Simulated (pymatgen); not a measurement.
# Indexing a cubic powder pattern

The plot shows the powder lines of a cubic crystal, for neutrons of 1.909 Å. The first eight lines stand at 2θ = 30.00°, 34.77°, 50.00°, 59.41°, 62.34°, 73.40°, 81.28° and 83.86°. What is the lattice, and how long is the edge of its cell?

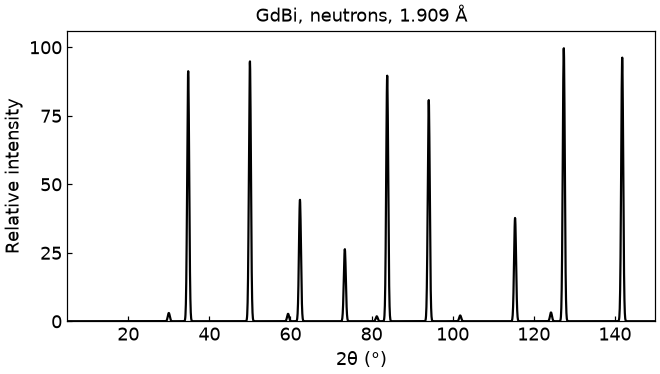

## Solution

For a cubic cell sin² θ = λ²(h² + k² + l²)/(4a²), so the values of sin² θ stand to each other as sums of three squares. Divided by the first they become whole only when multiplied by 3:

| 2θ (°) | sin² θ | ratio to the first | × 3 | hkl | a (Å) |
| --- | --- | --- | --- | --- | --- |
| 30.00 | 0.06699 | 1.000 | 3 | 111 | 6.388 |
| 34.77 | 0.08928 | 1.333 | 4 | 200 | 6.389 |
| 50.00 | 0.17861 | 2.666 | 8 | 220 | 6.388 |
| 59.41 | 0.24555 | 3.666 | 11 | 311 | 6.388 |
| 62.34 | 0.26789 | 3.999 | 12 | 222 | 6.388 |
| 73.40 | 0.35716 | 5.332 | 16 | 400 | 6.389 |
| 81.28 | 0.42420 | 6.333 | 19 | 331 | 6.388 |
| 83.86 | 0.44652 | 6.666 | 20 | 420 | 6.388 |

The sums 3, 4, 8, 11, 12, 16, 19, 20 belong to indices that are all even or all odd ((111), (200), (220), (311), (222), (400), (331), (420)), which marks a face-centred lattice. Each line then gives a = λ√(h² + k² + l²)/(2 sin θ); the mean is 6.388 Å. The lines were computed for GdBi (space group Fm3̄m) with a = 6.388 Å. Lines under 0.5 % of the strongest are left out.

The run (pymatgen, neutron powder pattern, GdBi) took 1.9 s on 1 thread of Arm Neoverse V1, shared host.
